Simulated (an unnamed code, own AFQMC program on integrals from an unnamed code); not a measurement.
# CuB (singlet): AFQMC on the coupled-cluster ladder at distance Cu1–B2 = 2.139 Å, def2-SVP, part 2 of 3

unnamed code, Gaussian basis, and an in-house AFQMC program on its integrals; all values are calculated; def2-SVP, frozen cores. The steps go on from the part before.

## 13. UHF

File in.yaml:

```yaml
crystal:
  periodic: [false, false, false]
  atoms:
    - {symbol: Cu, position_ang: [0.000000, 0.000000, 0.000000]}
    - {symbol: B, position_ang: [0.000000, 0.000000, 2.139000]}
basis:
  gaussian: {orbitals: def2-SVP}
magnetization: {spin_polarized: true, initial_magnetization: 0}
hamiltonian: {xc: hf}
output: {orbitals: {seedname: orbitals}}
```

The run is started by

```console
$ dft run in.yaml --threads 1 --pin off --events-out ev --progress --plain --max-ram 1382MiB
```

The log of the run, cut to the lines that bear on the results:

```text
Functional definition: HF
  name "HF"
  cite "Fock, Z. Phys. 61, 126 (1930) doi:10.1007/BF01340294"
  parent pbe
[...]
492 factors; integrals over basis functions are off by at most 9.2e-4 eV
[...]
mean field -45258.29651022 eV, -1663.2117195755 hartree, gradient 2.3e-5 eV, S^2 0.798592; 16 other end points of the search recorded, 0 dependent functions left out
reference -45258.29651022 eV, -1663.2117195755 hartree; 17, 17 occupied and 28, 28 virtual orbitals, 492 factors
Total energy: -45258.29651022 eV, -1663.2117195755 hartree
```

Run time: 5.5 s. Hardware: 1 thread of Intel Xeon Platinum 8488C (Sapphire Rapids), shared host.

From the report: ⟨S²⟩ of the determinant 0.799 (pure singlet: 0.00). The determinant of HF (⟨S²⟩ 0.80) is far from a pure spin state, so its energy mixes those of several spin states; that is harmless only where they are near-degenerate.

## 14. CCSD(T) on UHF

Edit in.yaml of step 13 so:

```diff
@@ -8,3 +8,2 @@
 magnetization: {spin_polarized: true, initial_magnetization: 0}
-hamiltonian: {xc: hf}
-output: {orbitals: {seedname: orbitals}}
+correlation: {method: ccsd_t, electrons: outside_noble_gas, hamiltonian_folder: ham}
```

Same command.

The log of the run, cut to the lines that bear on the results:

```text
Functional definition: HF
  name "HF"
  cite "Fock, Z. Phys. 61, 126 (1930) doi:10.1007/BF01340294"
  parent pbe
[...]
492 factors; integrals over basis functions are off by at most 9.2e-4 eV
[...]
mean field -45258.29651022 eV, -1663.2117195755 hartree, gradient 1.5e-6 eV, S^2 0.798593; 53 other end points of the search recorded, 0 dependent functions left out
[...]
10 core orbitals not correlated: weight in the atoms' cores, before any rotation towards them, 1.000 or more for the frozen orbitals, at most 0.000 for the correlated occupied ones
reference -45258.29651022 eV, -1663.2117195755 hartree; 7, 7 occupied and 28, 28 virtual orbitals, 492 factors
second order -9.49150059 eV of doubles, -0.00000000 eV of singles
cycle   1  -9.35766253 eV  change   -1.1e-6 eV  update   2.9e-6
perturbative correction -0.62387252 eV, -0.0229268921 hartree
Total energy: -45268.27804527 eV, -1663.5785342226 hartree
```

Wall time 43 s (1 thread of Intel Xeon Platinum 8488C (Sapphire Rapids), shared host).

From the report: ⟨S²⟩ of the determinant 0.799 (pure singlet: 0.00); correlation -9.9815 eV; T1 0.125; largest double amplitude 0.11. The determinant of CCSD(T) (⟨S²⟩ 0.80) is far from a pure spin state, so its energy mixes those of several spin states; high orders of coupled cluster remove much of that, low ones don't.

This run also writes the integrals to the folder ham.

## 15. CCSDT(Q) on UHF

Edit in.yaml of step 14 so:

```diff
@@ -8,2 +8,2 @@
 magnetization: {spin_polarized: true, initial_magnetization: 0}
-correlation: {method: ccsd_t, electrons: outside_noble_gas, hamiltonian_folder: ham}
+correlation: {method: ccsdt_q, electrons: outside_noble_gas}
```

Launched as before.

The log of the run:

```text
Functional definition: HF
  name "HF"
  cite "Fock, Z. Phys. 61, 126 (1930) doi:10.1007/BF01340294"
  parent pbe
  exchange = exact_x
  correlation = 0
815 factors; integrals over basis functions are off by at most 1.8e-7 eV
mean field evaluation 1: about -45251.1370 eV, gradient 3.7e1 eV
mean field evaluation 2: about -45251.1692 eV, gradient 3.7e1 eV
mean field evaluation 4: about -45257.4902 eV, gradient 5.2e0 eV
mean field evaluation 8: about -45257.8749 eV, gradient 6.7e-1 eV
mean field evaluation 16: about -45257.8908 eV, gradient 2.1e-6 eV
mean field evaluation 32: about -45258.2966 eV, gradient 2.6e-4 eV
mean field evaluation 64: about -45256.7985 eV, gradient 4.2e-1 eV
mean field evaluation 96: about -45257.8908 eV, gradient 1.2e-4 eV
mean field evaluation 128: about -45256.2063 eV, gradient 9.1e-3 eV
mean field evaluation 160: about -45257.7498 eV, gradient 4.0e-2 eV
mean field evaluation 192: about -45256.3059 eV, gradient 8.0e-1 eV
mean field evaluation 224: about -45257.4840 eV, gradient 1.2e0 eV
mean field evaluation 256: about -45256.1925 eV, gradient 7.9e-1 eV
mean field evaluation 288: about -45248.8424 eV, gradient 4.3e1 eV
mean field evaluation 320: about -45258.1714 eV, gradient 1.4e0 eV
mean field evaluation 352: about -45258.2957 eV, gradient 9.0e-2 eV
mean field evaluation 384: about -45255.4421 eV, gradient 1.2e1 eV
mean field evaluation 416: about -45256.1447 eV, gradient 1.0e0 eV
mean field evaluation 448: about -45257.4919 eV, gradient 1.6e-2 eV
mean field evaluation 480: about -45258.1819 eV, gradient 5.8e-1 eV
mean field evaluation 512: about -45257.4734 eV, gradient 2.3e-1 eV
mean field evaluation 544: about -45257.4678 eV, gradient 7.2e-2 eV
mean field evaluation 576: about -45256.1025 eV, gradient 7.5e-2 eV
mean field evaluation 608: about -45256.0969 eV, gradient 1.0e0 eV
mean field evaluation 640: about -45256.2049 eV, gradient 5.1e-2 eV
mean field evaluation 672: about -45257.4910 eV, gradient 4.9e-2 eV
mean field evaluation 704: about -45256.1382 eV, gradient 4.8e-1 eV
mean field evaluation 736: about -45257.9582 eV, gradient 2.3e-2 eV
mean field evaluation 768: about -45258.0590 eV, gradient 8.0e-1 eV
mean field evaluation 800: about -45258.2966 eV, gradient 1.1e-3 eV
mean field evaluation 832: about -45255.7643 eV, gradient 6.1e0 eV
mean field evaluation 864: about -45255.3690 eV, gradient 8.7e-1 eV
mean field evaluation 896: about -45254.7734 eV, gradient 1.4e1 eV
mean field evaluation 928: about -45256.9027 eV, gradient 6.7e-1 eV
mean field evaluation 960: about -45256.8527 eV, gradient 3.0e-2 eV
mean field evaluation 992: about -45256.8555 eV, gradient 6.0e-1 eV
mean field evaluation 1024: about -45256.7476 eV, gradient 4.6e-2 eV
mean field evaluation 1056: about -45257.0110 eV, gradient 4.5e-1 eV
mean field evaluation 1088: about -45256.4825 eV, gradient 4.4e-1 eV
mean field evaluation 1120: about -45256.5079 eV, gradient 7.4e-4 eV
mean field evaluation 1152: about -45256.2303 eV, gradient 7.2e-1 eV
mean field evaluation 1184: about -45256.0945 eV, gradient 6.2e-3 eV
mean field evaluation 1216: about -45256.0940 eV, gradient 2.3e-1 eV
mean field evaluation 1248: about -45255.8833 eV, gradient 5.5e0 eV
mean field evaluation 1280: about -45255.8304 eV, gradient 1.0e-2 eV
mean field evaluation 1312: about -45255.8304 eV, gradient 5.4e-4 eV
mean field evaluation 1344: about -45255.6416 eV, gradient 3.5e-2 eV
mean field evaluation 1376: about -45252.4216 eV, gradient 7.9e0 eV
mean field evaluation 1408: about -45255.9571 eV, gradient 2.7e0 eV
mean field evaluation 1440: about -45252.2330 eV, gradient 9.4e0 eV
mean field evaluation 1472: about -45256.5586 eV, gradient 2.2e-3 eV
mean field evaluation 1504: about -45255.4111 eV, gradient 4.8e-1 eV
mean field evaluation 1536: about -45255.3686 eV, gradient 6.4e0 eV
mean field evaluation 1568: about -45256.9762 eV, gradient 2.7e0 eV
mean field evaluation 1600: about -45257.1523 eV, gradient 3.9e0 eV
mean field evaluation 1632: about -45257.1520 eV, gradient 4.0e0 eV
mean field evaluation 1664: about -45255.6635 eV, gradient 2.1e1 eV
mean field evaluation 1696: about -45257.7699 eV, gradient 1.6e0 eV
mean field evaluation 1728: about -45258.2966 eV, gradient 1.5e-3 eV
mean field evaluation 1760: about -45256.8351 eV, gradient 1.5e0 eV
mean field evaluation 1792: about -45257.7352 eV, gradient 9.3e-1 eV
mean field evaluation 1824: about -45257.4875 eV, gradient 3.3e-1 eV
mean field evaluation 1856: about -45257.7483 eV, gradient 2.5e-3 eV
mean field evaluation 1888: about -45257.2242 eV, gradient 3.0e-2 eV
mean field evaluation 1920: about -45257.7440 eV, gradient 2.8e-1 eV
mean field evaluation 1952: about -45257.3278 eV, gradient 4.8e-4 eV
mean field evaluation 1984: about -45257.0689 eV, gradient 1.5e-1 eV
mean field evaluation 2016: about -45257.0855 eV, gradient 4.7e-2 eV
mean field evaluation 2048: about -45256.2250 eV, gradient 2.8e0 eV
mean field evaluation 2080: about -45257.0923 eV, gradient 1.8e-1 eV
mean field evaluation 2112: about -45257.0724 eV, gradient 3.5e0 eV
mean field evaluation 2144: about -45257.0201 eV, gradient 3.1e-1 eV
mean field evaluation 2176: about -45257.0925 eV, gradient 7.9e-3 eV
mean field evaluation 2208: about -45252.6358 eV, gradient 1.3e1 eV
mean field evaluation 2240: about -45252.3473 eV, gradient 2.1e1 eV
mean field evaluation 2272: about -45249.4374 eV, gradient 2.2e1 eV
mean field evaluation 2304: about -45249.3481 eV, gradient 2.3e1 eV
mean field evaluation 2336: about -45257.3329 eV, gradient 5.1e-1 eV
mean field evaluation 2368: about -45256.3345 eV, gradient 4.9e0 eV
mean field evaluation 2400: about -45256.7681 eV, gradient 3.2e0 eV
mean field evaluation 2432: about -45257.4895 eV, gradient 5.4e-4 eV
mean field evaluation 2464: about -45256.5079 eV, gradient 7.4e-4 eV
mean field -45258.29659802 eV, -1663.2117228021 hartree, gradient 3.1e-6 eV, S^2 0.798602; 54 other end points of the search recorded, 0 dependent functions left out
determinant -45258.29659802 eV, -1663.2117228021 hartree, with singles and doubles -45267.49830907 eV, -1663.5498794458 hartree
determinant -45257.95821424 eV, -1663.1992874275 hartree, with singles and doubles -45266.83613825 eV, -1663.5255451173 hartree
determinant -45257.75064241 eV, -1663.1916593033 hartree, with singles and doubles -45265.30401918 eV, -1663.4692407798 hartree
determinant -45257.74827643 eV, -1663.1915723553 hartree, with singles and doubles -45265.09830033 eV, -1663.4616807514 hartree
determinant -45257.49190702 eV, -1663.1821509531 hartree, with singles and doubles -45264.60200792 eV, -1663.4434423419 hartree
determinant -45257.48945665 eV, -1663.1820609037 hartree, with singles and doubles -45264.65458596 eV, -1663.4453745491 hartree
determinant -45257.46109246 eV, -1663.1810185388 hartree, with singles and doubles -45264.68297352 eV, -1663.4464177727 hartree
determinant -45257.45977383 eV, -1663.1809700803 hartree, with singles and doubles -45264.68065995 eV, -1663.4463327508 hartree
determinant -45257.44306813 eV, -1663.1803561570 hartree, with singles and doubles -45267.25660344 eV, -1663.5409969279 hartree
determinant -45257.32775908 eV, -1663.1761186275 hartree, with singles and doubles -45264.90257011 eV, -1663.4544877987 hartree
determinant -45257.22545930 eV, -1663.1723591801 hartree, with singles and doubles -45264.58935148 eV, -1663.4429772263 hartree
determinant -45257.09630221 eV, -1663.1676127444 hartree, with singles and doubles -45266.98392267 eV, -1663.5309760944 hartree
determinant -45257.09247296 eV, -1663.1674720221 hartree, with singles and doubles -45264.49846964 eV, -1663.4396373801 hartree
determinant -45257.08365882 eV, -1663.1671481086 hartree, with singles and doubles -45264.58846807 eV, -1663.4429447614 hartree
determinant -45257.07031366 eV, -1663.1666576829 hartree, with singles and doubles -45264.47705155 eV, -1663.4388502799 hartree
determinant -45256.99371497 eV, -1663.1638427330 hartree, with singles and doubles -45265.15023121 eV, -1663.4635891763 hartree
determinant -45256.85606860 eV, -1663.1587843224 hartree, with singles and doubles -45264.78637773 eV, -1663.4502178072 hartree
determinant -45256.85182600 eV, -1663.1586284097 hartree, with singles and doubles -45264.77204174 eV, -1663.4496909696 hartree
determinant -45256.84267454 eV, -1663.1582920996 hartree, with singles and doubles -45266.25698794 eV, -1663.5042617359 hartree
determinant -45256.74769596 eV, -1663.1548017011 hartree, with singles and doubles -45264.68558587 eV, -1663.4465137747 hartree
determinant -45256.55857141 eV, -1663.1478515023 hartree, with singles and doubles -45265.32874629 eV, -1663.4701494844 hartree
determinant -45256.50793102 eV, -1663.1459905020 hartree, with singles and doubles -45264.12179569 eV, -1663.4257948678 hartree
determinant -45256.49705114 eV, -1663.1455906739 hartree, with singles and doubles -45264.13685130 eV, -1663.4263481515 hartree
determinant -45256.20631630 eV, -1663.1349063658 hartree, with singles and doubles -45263.08057589 eV, -1663.3875307461 hartree
determinant -45256.13313052 eV, -1663.1322168379 hartree, with singles and doubles -45263.01605610 eV, -1663.3851596874 hartree
determinant -45256.09447420 eV, -1663.1307962442 hartree, with singles and doubles -45262.99212599 eV, -1663.3842802720 hartree
determinant -45256.09350124 eV, -1663.1307604885 hartree, with singles and doubles -45262.89015185 eV, -1663.3805327916 hartree
determinant -45255.91165190 eV, -1663.1240776487 hartree, with singles and doubles -45265.34938617 eV, -1663.4709079861 hartree
determinant -45255.83035593 eV, -1663.1210900769 hartree, with singles and doubles -45262.90351103 eV, -1663.3810237326 hartree
determinant -45255.64168799 eV, -1663.1141566579 hartree, with singles and doubles -45262.85839614 eV, -1663.3793657906 hartree
determinant -45255.44782118 eV, -1663.1070321842 hartree, with singles and doubles -45264.40858309 eV, -1663.4363341104 hartree
determinant -45258.29659802 eV, -1663.2117228021 hartree, with singles and doubles -45267.65427193 eV, -1663.5556109752 hartree
determinant -45257.44306813 eV, -1663.1803561570 hartree, with singles and doubles -45267.58433148 eV, -1663.5530407111 hartree
determinant -45257.09630221 eV, -1663.1676127444 hartree, with singles and doubles -45267.47904042 eV, -1663.5491713360 hartree
determinant -45257.89083701 eV, -1663.1968113600 hartree, with singles and doubles -45267.66618640 eV, -1663.5560488241 hartree
determinant -45255.40982606 eV, -1663.1056358890 hartree, with singles and doubles -45264.50315632 eV, -1663.4398096127 hartree
10 core orbitals not correlated: weight in the atoms' cores, before any rotation towards them, 1.000 or more for the frozen orbitals, at most 0.000 for the correlated occupied ones
reference -45258.29659802 eV, -1663.2117228021 hartree; 7, 7 occupied and 28, 28 virtual orbitals, 815 factors
second order -9.49152361 eV of doubles, -0.00000000 eV of singles
cycle   1  -8.32244891 eV  change     1.2e0 eV  update   1.7e-1
cycle   2  -9.10494355 eV  change   -7.8e-1 eV  update   1.6e-1
cycle   3  -9.46794457 eV  change   -3.6e-1 eV  update   6.6e-2
cycle   4  -9.70592987 eV  change   -2.4e-1 eV  update   5.5e-2
cycle   5  -9.69992698 eV  change    6.0e-3 eV  update   4.4e-2
cycle   6  -9.74476640 eV  change   -4.5e-2 eV  update   3.5e-2
cycle   7  -9.82875391 eV  change   -8.4e-2 eV  update   2.2e-2
cycle   8  -9.86307201 eV  change   -3.4e-2 eV  update   1.9e-2
cycle   9  -9.88347464 eV  change   -2.0e-2 eV  update   1.6e-2
cycle  10  -9.90166389 eV  change   -1.8e-2 eV  update   1.4e-2
cycle  11  -9.92444074 eV  change   -2.3e-2 eV  update   1.3e-2
cycle  12  -9.96579364 eV  change   -4.1e-2 eV  update   1.2e-2
cycle  13  -9.98652971 eV  change   -2.1e-2 eV  update   1.2e-2
cycle  14  -9.99563438 eV  change   -9.1e-3 eV  update   8.8e-3
cycle  15  -10.01197138 eV  change   -1.6e-2 eV  update   6.9e-3
cycle  16  -10.01668268 eV  change   -4.7e-3 eV  update   6.3e-3
cycle  17  -10.01446813 eV  change    2.2e-3 eV  update   4.4e-3
cycle  18  -10.01485182 eV  change   -3.8e-4 eV  update   3.0e-3
cycle  19  -10.01516824 eV  change   -3.2e-4 eV  update   2.3e-3
cycle  20  -10.01401279 eV  change    1.2e-3 eV  update   1.6e-3
cycle  21  -10.01557534 eV  change   -1.6e-3 eV  update   1.0e-3
cycle  22  -10.01511531 eV  change    4.6e-4 eV  update   6.2e-4
cycle  23  -10.01495303 eV  change    1.6e-4 eV  update   5.9e-4
cycle  24  -10.01483982 eV  change    1.1e-4 eV  update   2.9e-4
cycle  25  -10.01455926 eV  change    2.8e-4 eV  update   2.5e-4
cycle  26  -10.01433136 eV  change    2.3e-4 eV  update   1.5e-4
cycle  27  -10.01427374 eV  change    5.8e-5 eV  update   9.3e-5
cycle  28  -10.01425257 eV  change    2.1e-5 eV  update   6.2e-5
cycle  29  -10.01425680 eV  change   -4.2e-6 eV  update   5.5e-5
cycle  30  -10.01429014 eV  change   -3.3e-5 eV  update   3.6e-5
cycle  31  -10.01432717 eV  change   -3.7e-5 eV  update   2.7e-5
cycle  32  -10.01434176 eV  change   -1.5e-5 eV  update   1.9e-5
cycle  33  -10.01434900 eV  change   -7.2e-6 eV  update   1.2e-5
cycle  34  -10.01435648 eV  change   -7.5e-6 eV  update   1.0e-5
cycle  35  -10.01436038 eV  change   -3.9e-6 eV  update   1.1e-5
cycle  36  -10.01436076 eV  change   -3.9e-7 eV  update   5.6e-6
cycle  37  -10.01436331 eV  change   -2.5e-6 eV  update   4.8e-6
cycle  38  -10.01436519 eV  change   -1.9e-6 eV  update   3.0e-6
cycle  39  -10.01436865 eV  change   -3.5e-6 eV  update   2.3e-6
cycle  40  -10.01437311 eV  change   -4.5e-6 eV  update   2.2e-6
cycle  41  -10.01437668 eV  change   -3.6e-6 eV  update   1.9e-6
cycle  42  -10.01437825 eV  change   -1.6e-6 eV  update   1.3e-6
cycle  43  -10.01437932 eV  change   -1.1e-6 eV  update   1.2e-6
cycle  44  -10.01437985 eV  change   -5.4e-7 eV  update   7.6e-7
cycle  45  -10.01437992 eV  change   -6.5e-8 eV  update   5.3e-7
cycle  46  -10.01438008 eV  change   -1.6e-7 eV  update   4.2e-7
cycle  47  -10.01438044 eV  change   -3.6e-7 eV  update   3.9e-7
cycle  48  -10.01438090 eV  change   -4.7e-7 eV  update   3.2e-7
cycle  49  -10.01438122 eV  change   -3.2e-7 eV  update   2.3e-7
cycle  50  -10.01438126 eV  change   -3.9e-8 eV  update   2.0e-7
perturbative correction -0.00007981 eV, -0.0000029330 hartree
Total energy: -45268.31105910 eV, -1663.5797474585 hartree
```

Run time: 86 s. Hardware: 1 thread of Intel Xeon Platinum 8488C (Sapphire Rapids), shared host; peak memory 0.48 GiB.

From the report: ⟨S²⟩ of the determinant 0.799 (pure singlet: 0.00); correlation -10.0145 eV; T1 0.149; largest double amplitude 0.15. The determinant of CCSDT(Q) (⟨S²⟩ 0.80) is far from a pure spin state, so its energy mixes those of several spin states; high orders of coupled cluster remove much of that, low ones don't.

## 16. Phaseless AFQMC, CISD trial on UHF

It reads the integrals that the CCSD(T) run on this determinant wrote.

The run is started by

```console
$ afqmc ham --method phaseless --trial cisd --walkers 60 --populations 1 --least-time 40 --time-step 0.005 --steps-per-block 50 --equilibration-blocks 40 --max-blocks 300 --target-error 0.00045 --factor-cut 1e-05 --start spin_pure --seed 2586 --release-times 0.24,0.6,1.2,1.8,2.6 --release-step 0.04 --release-every 4 --taylor-order 6
```

The log of the run:

```text
orbitals 35  electrons 7 7  factors 291 of 492
reference energy -1663.21171958 Eh
CCSD correlation -0.34388783 Eh in 25 cycles, weight of the determinant in the CISD state 0.5613
energy of the start -1663.442665 Eh
 block  time / (1/Eh)  mean weight  energy / Eh
     1     0.250  0.9971  -1663.542456
     2     0.500  1.0013  -1663.582151
     3     0.750  0.9980  -1663.552369
     4     1.000  1.0002  -1663.550017
     5     1.250  0.9987  -1663.549977
     6     1.500  0.9970  -1663.546315
     7     1.750  1.0020  -1663.560964
     8     2.000  0.9984  -1663.549979
     9     2.250  1.0010  -1663.585615
    10     2.500  0.9996  -1663.557613
    17     4.250  1.0010  -1663.579655
    25     6.250  0.9989  -1663.579946
    33     8.250  0.9989  -1663.550099
    41    10.250  0.9994  -1663.571949
    49    12.250  1.0003  -1663.559526
    57    14.250  0.9990  -1663.644173
    65    16.250  0.9986  -1663.607886
    73    18.250  1.0037  -1663.582611
    81    20.250  1.0034  -1663.568207
    89    22.250  0.9937  -1663.564916
    97    24.250  0.9993  -1663.636769
   105    26.250  1.0006  -1663.615286
   113    28.250  1.0021  -1663.531703
   121    30.250  0.9969  -1663.588548
   129    32.250  0.9988  -1663.554564
   137    34.250  0.9966  -1663.524617
   145    36.250  0.9865  -1663.526613
   153    38.250  1.0000  -1663.606163
   161    40.250  1.0016  -1663.538516
   169    42.250  0.9979  -1663.616360
   177    44.250  1.0049  -1663.598085
   185    46.250  1.0034  -1663.551380
   193    48.250  1.0000  -1663.605675
   201    50.250  1.0011  -1663.575732
   209    52.250  1.0003  -1663.580295
   217    54.250  1.0025  -1663.568342
   225    56.250  1.0035  -1663.561343
   233    58.250  1.0020  -1663.575875
   241    60.250  0.9988  -1663.586755
   249    62.250  0.9918  -1663.507834
   257    64.250  1.0036  -1663.572214
   265    66.250  1.0011  -1663.600259
   273    68.250  1.0008  -1663.560852
   281    70.250  1.0035  -1663.532943
   289    72.250  0.9985  -1663.542956
   297    74.250  1.0011  -1663.546194
   305    76.250  1.0016  -1663.612979
   313    78.250  0.9992  -1663.580225
   321    80.250  1.0040  -1663.568943
   329    82.250  0.9993  -1663.601213
   337    84.250  0.9999  -1663.540463
blocks merged  error / Eh  count
     1  0.001634  300
     2  0.001789  150
     4  0.002026  75
     8  0.002150  37
    16  0.002504  18
    32  0.002287  9
released: time / (1/Eh)  energy / Eh  error  mean overlap
  0.24  -1663.579726  0.004404  0.9956
  0.60  -1663.581538  0.006404  1.0016
  1.20  -1663.593825  0.008263  0.9760
  1.80  -1663.588327  0.015836  0.9540
  2.60  -1663.626274  0.030103  0.8883
energy -1663.577964 +/- 0.002504 Eh
```

Hardware: 1 thread of Intel Xeon Platinum 8488C (Sapphire Rapids), shared host.

Energy -45268.2625 ± 0.0681 eV. The run doesn't count as converged. Caveats: constraint bias not in the error; error above the target.

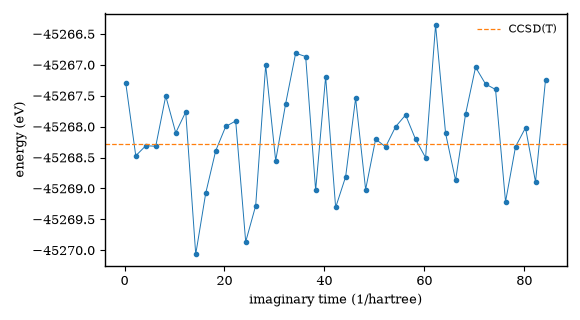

Block energies along the walk.

(Part 2 of 3 ends here.)
